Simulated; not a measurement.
# Neighbours in Ca, shell by shell

Tuite (Ca), cubic, space group Fm3̄m (No. 225), a = 5.349 Å. The picture shows the structure after relaxing cell and atoms with PBEsol with D3(BJ) dispersion.

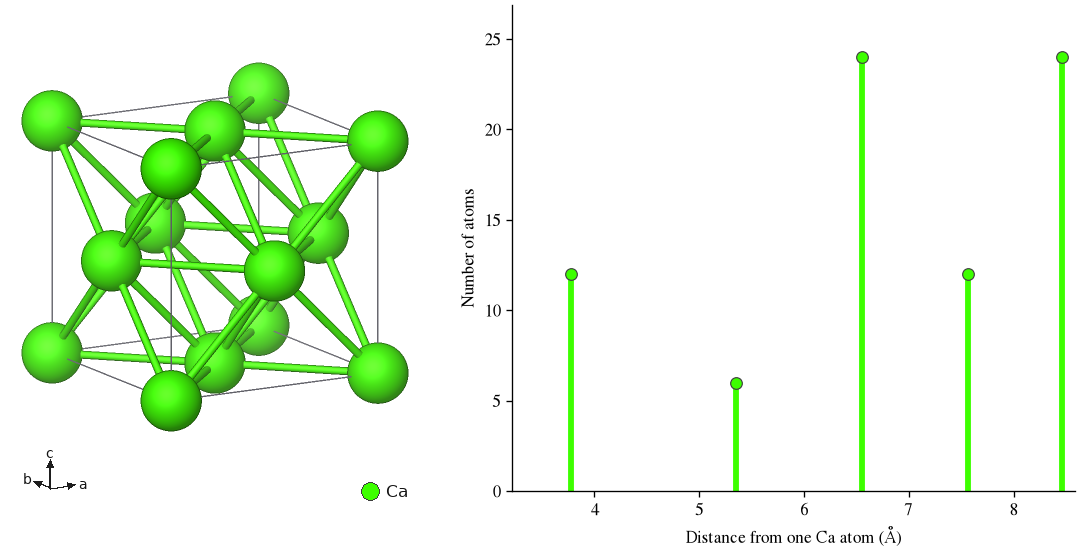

Counting outward from one Ca, the atoms come in shells: 12 Ca at 3.78 Å, 6 Ca at 5.35 Å, 24 Ca at 6.55 Å and 12 Ca at 7.56 Å. Twelve nearest neighbours, six at √2 and 24 at √3 times their distance mark a face-centred cubic lattice. A pair distribution function has its peaks at these distances, each broadened by the atoms' motion.

```
distance (Å)  element  atoms
       3.782       Ca     12
       5.349       Ca      6
       6.551       Ca     24
       7.565       Ca     12
       8.458       Ca     24
```

Measured cost: 2.6 s on 4 threads of Arm Neoverse V1, shared host (cell relaxation, PBEsol+D3(BJ), Ca, 1 atom, k-mesh 12×12×12, cutoff 420 eV).
